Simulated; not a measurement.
**The substitutional impurity Nb_Al in AlN (P6_3mc) at charge +1**

Wanted: the geometry of Nb_Al at charge +1 in AlN (P6_3mc), and the states that it brings. We take a cell of 72 host atoms with 1 Al taken out and 1 Nb put in.

Method: plane-wave PAW DFT, r2SCAN; relaxation and single points of a defect supercell at fixed charge in a uniform background.

### 1. Starting point

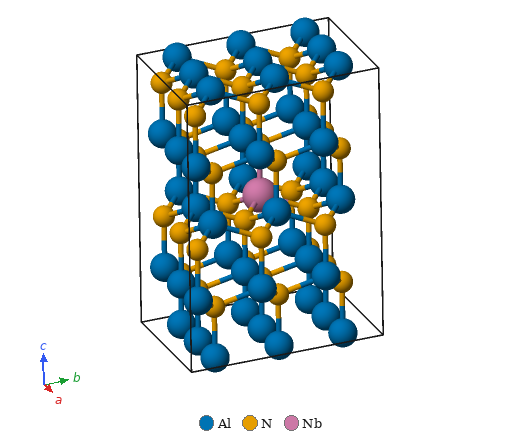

Start, viewed slightly off an axis; aluminium blue, nitrogen orange, niobium pink. Some periodic images of atoms are drawn too.

The cell holds 72 atoms: 35 Al, 36 N and 1 Nb. Its edges and angles: a = 9.320 Å, b = 9.320 Å, c = 9.956 Å, α = 90.0°, β = 90.0°, γ = 120.0°. It derives from AlN (space group P6_3mc). Nearest the centre at fractional (0.444, 0.556, 0.500): Nb34 at 0.00 Å, N11 at 1.89 Å, N43 at 1.89 Å, N35 at 1.89 Å, N40 at 1.90 Å, Al9 at 3.07 Å, Al13 at 3.07 Å, Al41 at 3.07 Å. The cell carries charge +1.

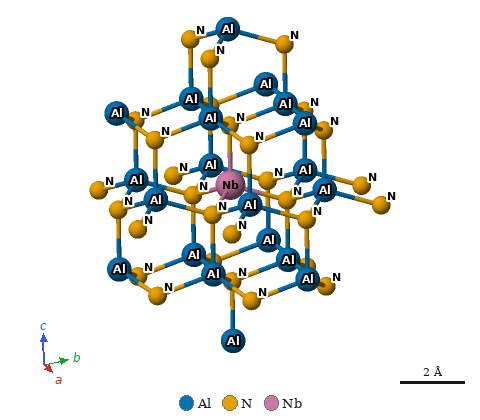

The atoms within 5 Å of the centre.

Coordinates:

```xyz
72
Lattice="9.3196 0.0000 0.0000 -4.6598 8.0710 0.0000 0.0000 0.0000 9.9565" Properties=species:S:1:pos:R:3 pbc="T T T"
Al    1.5533    0.8968    2.4852
Al    0.0000    1.7936    4.9743
N     1.5533    0.8968    4.3848
N     0.0000    1.7936    1.8957
Al    1.5533    0.8968    7.4634
Al    0.0000    1.7936    9.9525
N     1.5533    0.8968    9.3631
N     0.0000    1.7936    6.8739
Al    0.0000    3.5871    2.4852
Al   -1.5533    4.4839    4.9743
N     0.0000    3.5871    4.3848
N    -1.5533    4.4839    1.8957
Al    0.0000    3.5871    7.4634
Al   -1.5533    4.4839    9.9525
N     0.0000    3.5871    9.3631
N    -1.5533    4.4839    6.8739
Al   -1.5533    6.2774    2.4852
Al   -3.1065    7.1742    4.9743
N    -1.5533    6.2774    4.3848
N    -3.1065    7.1742    1.8957
Al   -1.5533    6.2774    7.4634
Al   -3.1065    7.1742    9.9525
N    -1.5533    6.2774    9.3631
N    -3.1065    7.1742    6.8739
Al    4.6598    0.8968    2.4852
Al    3.1065    1.7936    4.9743
N     4.6598    0.8968    4.3848
N     3.1065    1.7936    1.8957
Al    4.6598    0.8968    7.4634
Al    3.1065    1.7936    9.9525
N     4.6598    0.8968    9.3631
N     3.1065    1.7936    6.8739
Al    3.1065    3.5871    2.4852
Nb    1.5533    4.4839    4.9743
N     3.1065    3.5871    4.3848
N     1.5533    4.4839    1.8957
Al    3.1065    3.5871    7.4634
Al    1.5533    4.4839    9.9525
N     3.1065    3.5871    9.3631
N     1.5533    4.4839    6.8739
Al    1.5533    6.2774    2.4852
Al    0.0000    7.1742    4.9743
N     1.5533    6.2774    4.3848
N     0.0000    7.1742    1.8957
Al    1.5533    6.2774    7.4634
Al    0.0000    7.1742    9.9525
N     1.5533    6.2774    9.3631
N     0.0000    7.1742    6.8739
Al    7.7663    0.8968    2.4852
Al    6.2130    1.7936    4.9743
N     7.7663    0.8968    4.3848
N     6.2130    1.7936    1.8957
Al    7.7663    0.8968    7.4634
Al    6.2130    1.7936    9.9525
N     7.7663    0.8968    9.3631
N     6.2130    1.7936    6.8739
Al    6.2130    3.5871    2.4852
Al    4.6598    4.4839    4.9743
N     6.2130    3.5871    4.3848
N     4.6598    4.4839    1.8957
Al    6.2130    3.5871    7.4634
Al    4.6598    4.4839    9.9525
N     6.2130    3.5871    9.3631
N     4.6598    4.4839    6.8739
Al    4.6598    6.2774    2.4852
Al    3.1065    7.1742    4.9743
N     4.6598    6.2774    4.3848
N     3.1065    7.1742    1.8957
Al    4.6598    6.2774    7.4634
Al    3.1065    7.1742    9.9525
N     4.6598    6.2774    9.3631
N     3.1065    7.1742    6.8739
```

Known beforehand: the electronic dielectric constant, (4.49, 4.49, 4.72), and the static one, (8.15, 8.15, 9.65), computed on the host (DFPT, PBEsol, on the r2SCAN cell), and a cell off the functional's own equilibrium shifts the ionic part.

The cell's shortest repeat is 9.3 Å.

The total moment is held at 1 μB.

### 2. Geometry, r2SCAN

Each atom starts 0.05 Å or so off its site in a random direction: a symmetric start keeps its symmetry, and would miss off-centre moves and Jahn–Teller distortions. Forces are taken at one point at (¼, ¼, ¼). The cell holds 1 electron fewer than the neutral one, with a uniform background that keeps it neutral on the whole. The electron count is odd, so at least one spin is unpaired; this run locks the moment at 1 μB.

Contents of qp1_M1.relax/input.yaml:

```yaml
crystal:
  lattice:
    - [9.31956554, 9.0e-08, 0.0]
    - [-4.65978284, 8.07098046, 0.0]
    - [0.0, 0.0, 9.95647772]
  atoms:
    - { symbol: Al, position: [0.22222222, 0.11111111, 0.24960167] }
    - { symbol: Al, position: [0.11111111, 0.22222222, 0.49960167] }
    - { symbol: "N", position: [0.22222222, 0.11111111, 0.44039833] }
    - { symbol: "N", position: [0.11111111, 0.22222222, 0.19039833] }
    - { symbol: Al, position: [0.22222222, 0.11111111, 0.74960167] }
    - { symbol: Al, position: [0.11111111, 0.22222222, 0.99960167] }
    - { symbol: "N", position: [0.22222222, 0.11111111, 0.94039833] }
    - { symbol: "N", position: [0.11111111, 0.22222222, 0.69039833] }
    - { symbol: Al, position: [0.22222222, 0.44444444, 0.24960167] }
    - { symbol: Al, position: [0.11111111, 0.55555556, 0.49960167] }
    - { symbol: "N", position: [0.22222222, 0.44444444, 0.44039833] }
    - { symbol: "N", position: [0.11111111, 0.55555556, 0.19039833] }
    - { symbol: Al, position: [0.22222222, 0.44444444, 0.74960167] }
    - { symbol: Al, position: [0.11111111, 0.55555556, 0.99960167] }
    - { symbol: "N", position: [0.22222222, 0.44444444, 0.94039833] }
    - { symbol: "N", position: [0.11111111, 0.55555556, 0.69039833] }
    - { symbol: Al, position: [0.22222222, 0.77777778, 0.24960167] }
    - { symbol: Al, position: [0.11111111, 0.88888889, 0.49960167] }
    - { symbol: "N", position: [0.22222222, 0.77777778, 0.44039833] }
    - { symbol: "N", position: [0.11111111, 0.88888889, 0.19039833] }
    - { symbol: Al, position: [0.22222222, 0.77777778, 0.74960167] }
    - { symbol: Al, position: [0.11111111, 0.88888889, 0.99960167] }
    - { symbol: "N", position: [0.22222222, 0.77777778, 0.94039833] }
    - { symbol: "N", position: [0.11111111, 0.88888889, 0.69039833] }
    - { symbol: Al, position: [0.55555556, 0.11111111, 0.24960167] }
    - { symbol: Al, position: [0.44444444, 0.22222222, 0.49960167] }
    - { symbol: "N", position: [0.55555556, 0.11111111, 0.44039833] }
    - { symbol: "N", position: [0.44444444, 0.22222222, 0.19039833] }
    - { symbol: Al, position: [0.55555556, 0.11111111, 0.74960167] }
    - { symbol: Al, position: [0.44444444, 0.22222222, 0.99960167] }
    - { symbol: "N", position: [0.55555556, 0.11111111, 0.94039833] }
    - { symbol: "N", position: [0.44444444, 0.22222222, 0.69039833] }
    - { symbol: Al, position: [0.55555556, 0.44444444, 0.24960167] }
    - { symbol: Nb, position: [0.44444444, 0.55555556, 0.49960167], spin: 1.0 }
    - { symbol: "N", position: [0.55555556, 0.44444444, 0.44039833] }
    - { symbol: "N", position: [0.44444444, 0.55555556, 0.19039833] }
    - { symbol: Al, position: [0.55555556, 0.44444444, 0.74960167] }
    - { symbol: Al, position: [0.44444444, 0.55555556, 0.99960167] }
    - { symbol: "N", position: [0.55555556, 0.44444444, 0.94039833] }
    - { symbol: "N", position: [0.44444444, 0.55555556, 0.69039833] }
    - { symbol: Al, position: [0.55555556, 0.77777778, 0.24960167] }
    - { symbol: Al, position: [0.44444444, 0.88888889, 0.49960167] }
    - { symbol: "N", position: [0.55555556, 0.77777778, 0.44039833] }
    - { symbol: "N", position: [0.44444444, 0.88888889, 0.19039833] }
    - { symbol: Al, position: [0.55555556, 0.77777778, 0.74960167] }
    - { symbol: Al, position: [0.44444444, 0.88888889, 0.99960167] }
    - { symbol: "N", position: [0.55555556, 0.77777778, 0.94039833] }
    - { symbol: "N", position: [0.44444444, 0.88888889, 0.69039833] }
    - { symbol: Al, position: [0.88888889, 0.11111111, 0.24960167] }
    - { symbol: Al, position: [0.77777778, 0.22222222, 0.49960167] }
    - { symbol: "N", position: [0.88888889, 0.11111111, 0.44039833] }
    - { symbol: "N", position: [0.77777778, 0.22222222, 0.19039833] }
    - { symbol: Al, position: [0.88888889, 0.11111111, 0.74960167] }
    - { symbol: Al, position: [0.77777778, 0.22222222, 0.99960167] }
    - { symbol: "N", position: [0.88888889, 0.11111111, 0.94039833] }
    - { symbol: "N", position: [0.77777778, 0.22222222, 0.69039833] }
    - { symbol: Al, position: [0.88888889, 0.44444444, 0.24960167] }
    - { symbol: Al, position: [0.77777778, 0.55555556, 0.49960167] }
    - { symbol: "N", position: [0.88888889, 0.44444444, 0.44039833] }
    - { symbol: "N", position: [0.77777778, 0.55555556, 0.19039833] }
    - { symbol: Al, position: [0.88888889, 0.44444444, 0.74960167] }
    - { symbol: Al, position: [0.77777778, 0.55555556, 0.99960167] }
    - { symbol: "N", position: [0.88888889, 0.44444444, 0.94039833] }
    - { symbol: "N", position: [0.77777778, 0.55555556, 0.69039833] }
    - { symbol: Al, position: [0.88888889, 0.77777778, 0.24960167] }
    - { symbol: Al, position: [0.77777778, 0.88888889, 0.49960167] }
    - { symbol: "N", position: [0.88888889, 0.77777778, 0.44039833] }
    - { symbol: "N", position: [0.77777778, 0.88888889, 0.19039833] }
    - { symbol: Al, position: [0.88888889, 0.77777778, 0.74960167] }
    - { symbol: Al, position: [0.77777778, 0.88888889, 0.99960167] }
    - { symbol: "N", position: [0.88888889, 0.77777778, 0.94039833] }
    - { symbol: "N", position: [0.77777778, 0.88888889, 0.69039833] }
  host:
    repeats: [3, 3, 2]
    atoms:
      - { symbol: Al, position: [0.66666667, 0.33333333, 0.49920333] }
      - { symbol: Al, position: [0.33333333, 0.66666667, 0.99920333] }
      - { symbol: "N", position: [0.66666667, 0.33333333, 0.88079667] }
      - { symbol: "N", position: [0.33333333, 0.66666667, 0.38079667] }
total_charge: 1
basis:
  ecutwfc: 500
  xc_grid: 2
hamiltonian:
  xc: r2scan
  pseudopotentials: { kind: paw, paw: { folder: soft_1 } }
kpoints:
  mp_grid: { grid: [1, 1, 1], shift: [0.25, 0.25, 0.25] }
magnetization:
  spin_polarized: true
  initial_magnetization: 1
  spin_locking: { lock_magnetization: hard }
scf:
  occupations: { method: fixed }
  max_iter: 60
output:
  forces: true
  charged_corrections:
    epsilon: [4.49, 4.49, 4.72]
    static_epsilon: [8.15, 8.15, 9.65]
    defect_position: [0.444444, 0.555556, 0.499602]
relax:
  f_tol: 0.02
  max_steps: 80
  random_displacement: { amplitude: 0.05, seed: 2960 }
checkpoint:
  write: "../qp1_M1.relax.run"
  compress: false
  write_wavefunctions: true
  write_every: 100000
```

Launch:

```sh
> dft run input.yaml --threads 4 --pin off --max-ram 15073MiB --backend cpu --events-out ev --progress --plain --runs-dir out
```

Numbers of over 12 decimals in the logs are rounded to 6 here.

The log of the run:

```text
[... repeated set-up lines and file paths are left out, and long positions are rounded to six places ...]
Warning: This run holds its total moment fixed (magnetization.spin_locking.lock_magnetization: hard) and mixes its density by anderson or broyden (scf.mixing.algorithm, typed or taken by auto). [...]
Engine: dft, x86_64-unknown-linux-gnu
Pseudopotentials: kind: paw
Pseudopotential: Al, paw, valence charge 3, recommended cutoff 500 eV (meta_gga), soft_1/Al.paw
Pseudopotential: N, paw, valence charge 5, recommended cutoff 500 eV (meta_gga), soft_1/N.paw
Pseudopotential: Nb, paw, valence charge 13, recommended cutoff 500 eV (meta_gga), soft_1/Nb.paw
Functional definition: r2SCAN
  parameter k0 = 0.174
  parameter k1 = 0.065
  parameter a1 = 4.9479
  exchange = r2scan_x(k0 = k0, k1 = k1, a1 = a1)
  correlation = r2scan_c
Crystal: 72 atoms, lattice volume = 748.907 Å³
Basis set: ecut = 500 eV, 18913 PW (Γ), exchange–correlation on 144×144×150 points (8 copies of the dense FFT grid, shifted against one another)
Bands: 221, of which v1, the nominal top of the filled ones, is band 149 counted from 1 (148 counted from 0)
Symmetry: 1 space group operations
k-points: 1
Non-local potential: Al, projectors of the file, l = 0: 2, l = 1: 2, l = 2: 1
Non-local potential: N, projectors of the file, l = 0: 2, l = 1: 2, l = 2: 1
Non-local potential: Nb, projectors of the file, l = 0: 3, l = 1: 2, l = 2: 2, l = 3: 1
PAW form: soft (Blöchl's): semilocal exchange-correlation on the pseudo side does not see the compensation charge
PAW frozen core: Al, regenerated for the run's functional (the file was generated under x = pbe(κ = 0.804, μ = 0.219515), c = pbe(β = 0.066725))
PAW frozen core: N, regenerated for the run's functional (the file was generated under x = pbe(κ = 0.804, μ = 0.219515), c = pbe(β = 0.066725))
PAW frozen core: Nb, regenerated for the run's functional (the file was generated under x = pbe(κ = 0.804, μ = 0.219515), c = pbe(β = 0.066725))
PAW one-centre angular grid: Al, 302 points (default); XC on 160 Gauss nodes
PAW one-centre angular grid: N, 302 points (default); XC on 160 Gauss nodes
PAW one-centre angular grid: Nb, 590 points (default); XC on 160 Gauss nodes
Initial density: superposition of atomic densities (chi_scale 0.1, normalization cell, long waves kept (reshape's long-wave potential 0.26 eV rms))
Starting moments: Σ|m| = 1 μB on 1 of 72 sites
Initial wavefunctions: pseudopotential atomic-orbital guess
Functional: x = r2scan, c = r2scan; τ floored in thin density (d = 2e-4 eV/Å³)
SCF iter   1: F=—  HF=-37492.038356 eV  |F-HF|=—  |Δ(HF+E_count)|=         —  Δρ=6.94e-2 (↑6.94e-2 ↓6.92e-2)  dr2=1.75e2  dr2_τ=5.05e0  dr2_m=1.99e-1  M=1.000 μB ∫|m|=1.075 μB  β_m=1.20  ethr=3.10e-3  ⟨swp⟩=4.0  Hψ=1428  notcnv=0  defer=136
preconditioner: auto → Resta (q_TF=auto, 2.339 Å⁻¹)  ε∞=3.4  [insulator: Δε(μ)=0.034 eV  Ē_g=15.022 eV  n_scr=162 (ndim 8)  ℏωp=23.1 eV  f_vac=0.000  ε∞_Penn≈3.4]
spin=Collinear: Resta preconditioning applied to the charge; magnetization (m = ρ↑ − ρ↓) channel mixes plain (no charge-response kernel on spin).
SCF iter   2: F=—  HF=-37456.826422 eV  |F-HF|=—  |Δ(HF+E_count)|=    3.52e1  Δρ=3.57e-2 (↑3.57e-2 ↓3.57e-2)  dr2=4.77e1  dr2_τ=4.08e-1  dr2_m=6.88e-4  M=1.000 μB ∫|m|=1.110 μB  β_m=1.20  ethr=3.10e-3  ⟨swp⟩=3.0  Hψ=769  notcnv=0  defer=140  κ⁻¹=1.0e0(r=1)
SCF iter   3: F=—  HF=-37451.797230 eV  |F-HF|=—  |Δ(HF+E_count)|=    5.03e0  Δρ=1.78e-2 (↑1.77e-2 ↓1.78e-2)  dr2=6.13e0  dr2_τ=6.26e-2  dr2_m=1.35e-3  M=1.000 μB ∫|m|=1.120 μB  β_m=1.20  ethr=3.10e-3  ⟨swp⟩=3.0  Hψ=686  notcnv=0  defer=140  κ⁻¹=6.3e-2(r=2)
SCF iter   4: F=—  HF=-37452.428645 eV  |F-HF|=—  |Δ(HF+E_count)|=   6.31e-1  Δρ=1.18e-2 (↑1.18e-2 ↓1.17e-2)  dr2=2.07e0  dr2_τ=3.06e-2  dr2_m=1.98e-4  M=1.000 μB ∫|m|=1.115 μB  β_m=1.20  ethr=2.07e-3  ⟨swp⟩=2.0  Hψ=389  notcnv=0  defer=139  κ⁻¹=6.7e-3(r=3)
[...]
Magnetization: 1.0000 μB (149.0000 up, 148.0000 down)
Absolute magnetization: 1.1291 μB (∫|ρ↑−ρ↓|, with the PAW one-centre terms)
Spin contamination: 0.0045 ħ² per cell (⟨S²⟩ above its minimum at these occupations)
Per-site moments (μB) at R_I (Å): [(4.6508235446050076e-5, 0.776140), (0.000145957, 0.768248), (0.000125569, 0.776596), [... 69 left out ...]
Free energy (F): -37455.958815 eV
Harris-Foulkes:  -37455.958815 eV  (|F-HF|=2.75e-9)
Internal energy: -37455.958815 eV  (E = F + TS)
E sigma→0 (E₀):  -37455.958815 eV
Fermi energy:    10.052348 (↑ 10.052348, ↓ 6.948953) eV
--- Per-component energies (eV) ---
  E_band       = 263.054535
  E_kinetic    = 6021.654727
  E_local      = -8909.428070  (includes V_loc(G=0)·N_el)
  E_nonlocal   = 1654.653372
  E_hartree    = 3341.910453
  E_xc         = -3583.903580
  E_vxc        = -4424.008056  (∫ρ·V_xc dr)
  E_paw        = -24403.385323  (= ΣΔE_a)
  E_vpaw       = -1001.869140  (= ΣTr[D̂ρ^β])
  E_aug_tail   = 0.000452  (compensation charges beyond the density's cutoff)
  E_vtau       = 238.230385  (kinetic-family band-sum trace: ∫τ·v_τ [+ j·A + Jᵃ·Aᵃ] dr)
  E_ewald      = -11574.100298
  E_core_change = -3.360547  (= ΣΔE_core)
  E_smearing   = -0.000000  (= −TS)
  E_closure    = -0.000000  (closes the sum)
  E_deformation_potential = 17.536493  (in the stress; not in F)
  Σ components = -37455.958815   (vs F -37455.958815, Δ=0.00e0)
--- Forces (eV/Å), atoms counted from 1 ---
  atom   1  Al     0.00029685     0.00067629     0.00085603
  atom   2  Al    -0.00052836    -0.00106350     0.00072643
  [... 6 atoms left out ...]
  atom   9  Al    -0.00130255     0.00093888     0.00088695
  [... 1 atom left out ...]
  atom  11  N     -0.00188986     0.00032544    -0.00089667
  [... 1 atom left out ...]
  atom  13  Al     0.00008321     0.00039383     0.00197507
  [... 20 atoms left out ...]
  atom  34  Nb     0.00771806    -0.00630377     0.00271481
  atom  35  N     -0.00318014     0.00287979     0.00209289
  [... 1 atom left out ...]
  atom  37  Al     0.00126811    -0.00050901     0.00207835
  [... 2 atoms left out ...]
  atom  40  N      0.00036939     0.00012811    -0.00170122
  atom  41  Al     0.00059628     0.00221774     0.00444683
  [... 1 atom left out ...]
  atom  43  N     -0.00035729     0.00762395    -0.00154744
  [... 1 atom left out ...]
  atom  45  Al     0.00044387     0.00256911    -0.00015437
  [... 27 atoms left out ...]
  max |Σ_I F_I| component: 1.62e-2 eV/Å
--- Charged-cell corrections in eV (Makov–Payne, q = +1.000 e, ε = [8.150, 8.150, 9.650]) ---
  F (periodic)     = -37455.958815  (uncorrected; the corrections below are reported, never added to it)
  E_corr1          = +0.262777  (monopole, q²α_M/2ε̄L, of the cell on which ε is isotropic)
  F Makov-Payne    = -37455.696038  (F + E_corr1; no measured alignment; for a localised charge, not one spread in a band: unchecked)
  no potential alignment in this run, which stands beside a crystal: run the host's input off dft write-host-input, and read the two finished runs by dft place-levels (neither reads a slab, a wire or a sheet, whose cell leaves a vacuum)
--- Band table (eV) ---
  k-point 0 ↑: bands = ["-48.2375", "-23.9418", "-23.8103", "-23.7732", [... 213 left out ...] "18.0265", "18.0576", "18.1372", "18.1602"]
  k-point 0 ↓: bands = ["-47.6745", "-23.7353", "-22.9258", "-22.8887", [... 213 left out ...] "18.0347", "18.0676", "18.1489", "18.1779"]
--- Relaxed structure (11 steps of the walk, 9 accepted, 0 SCFs on fresh bases) ---
  F+E_penalty+E_count = -37455.95881512 eV   max|allowed force component| = 7.641e-3 eV/Å
  atoms:
    - { symbol: Al, position: [0.221178, 0.111365, 0.249153] }
    - { symbol: Al, position: [0.105851, 0.219233, 0.500643] }
    [... 6 atoms left out ...]
    - { symbol: Al, position: [0.215323, 0.442094, 0.244136] }
    [... 1 atom left out ...]
    - { symbol: N, position: [0.206237, 0.440490, 0.435355] }
    [... 1 atom left out ...]
    - { symbol: Al, position: [0.220355, 0.443353, 0.751961] }
    [... 20 atoms left out ...]
    - { symbol: Nb, position: [0.447165, 0.552668, 0.484952] }
    - { symbol: N, position: [0.564189, 0.435304, 0.437513] }
    [... 1 atom left out ...]
    - { symbol: Al, position: [0.556688, 0.442977, 0.753487] }
    [... 2 atoms left out ...]
    - { symbol: N, position: [0.445188, 0.554565, 0.693813] }
    - { symbol: Al, position: [0.557516, 0.784320, 0.244115] }
    [... 1 atom left out ...]
    - { symbol: N, position: [0.559115, 0.793444, 0.435440] }
    [... 1 atom left out ...]
    - { symbol: Al, position: [0.556328, 0.779321, 0.752013] }
    [... 27 atoms left out ...]
[key lines of the parts left out:]
SCF converged after 2 iterations
```

It took 2.8 min on 4 threads of Intel Xeon 6975P-C (Granite Rapids), shared host; peak memory 2.8 GiB.

Relaxation path:

```
step  energy less that of the first step (eV)  largest force component (eV/Å)
   1                                   0.0000                          4.6836
   2                                  -2.6238                          1.1554
   3                                  -3.1211                          1.1840
   4                                  -3.2873                          0.7036
   5                                  -2.8568                          3.0181
   6                                  -3.3346                          0.1029
   7                                  -3.3362                          0.0586
   8                                  -3.3330                          0.1657
   9                                  -3.3368                          0.0406
  10                                  -3.3369                          0.0079
  11                                  -3.3369                          0.0076
```

Relaxation steps 5, 8 were tried and not accepted.

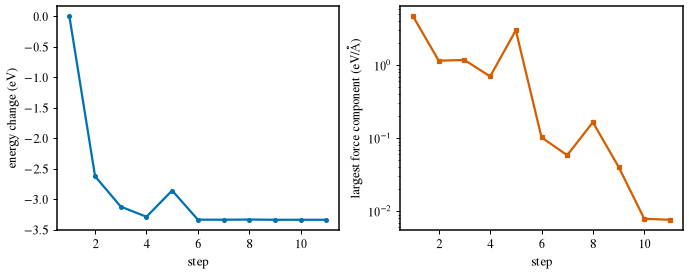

Energy and largest force along the relaxation.

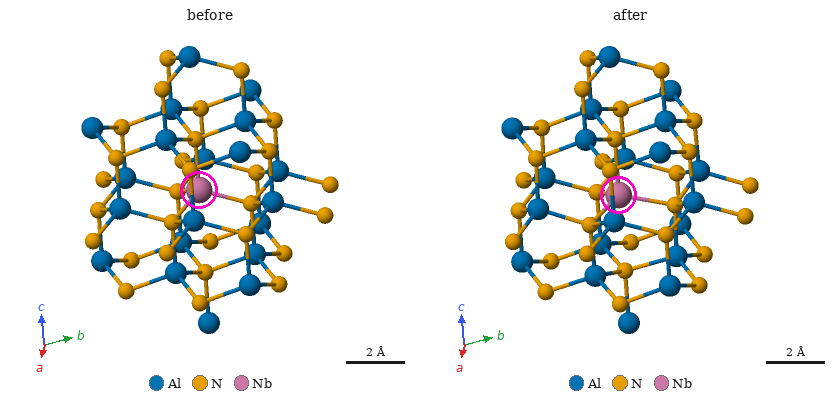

Before and after: the atoms that start within 5 Å of the centre. Nb34, which moves most, is ringed if it is among them.

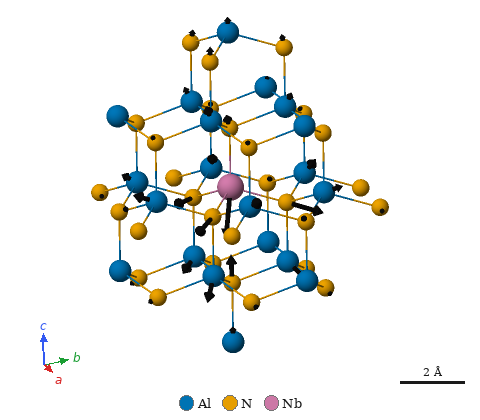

Displacements in the relaxation from the typed sites near the centre, exaggerated, the mean shift taken out; the longest in the cell stands for 0.15 Å.

The atoms that moved most (Å, from the sites as typed, ahead of the random displacement, the mean shift of all atoms taken out):

```
atom      dx      dy      dz  length
Nb34   0.046  -0.026  -0.144   0.154
 N35   0.131  -0.076  -0.027   0.154
 N43  -0.032   0.124  -0.048   0.137
 N11  -0.123  -0.034  -0.049   0.137
 N36   0.006  -0.003   0.084   0.085
Al33   0.047  -0.027  -0.062   0.082
Al41  -0.005   0.050  -0.053   0.073
 Al9  -0.046  -0.021  -0.053   0.073
```

The largest force component ends at 0.0076 eV/Å, within the tolerance of 0.02 eV/Å. The energy fell by 3.34 eV, counted from the randomly displaced start.

Neighbours of Nb34 at the end:

```
atom  distance (Å)
 N35         1.950
 N43         2.006
 N11         2.008
 N40         2.080
 N36         2.850
Al33         3.002
Al41         3.041
 Al9         3.042
```

(Continued in part 2 of 2.)

[Logs are printed without paths, hosts, clocks, repeated set-up lines and the standing remarks that a program may print on its own settings, such as how far it seeks lower states.]

[Hosts, paths, dates, database ids (printed as entryN), source tags and the programs' standing remarks are cut or masked in the printed files.]

[A defect's name tells the site on which it was built; relaxed atoms can leave that site.]

[For some hosts the program warned that the k-mesh of the response run may be too coarse for force constants and the static dielectric constant; such warnings are not shown here.]
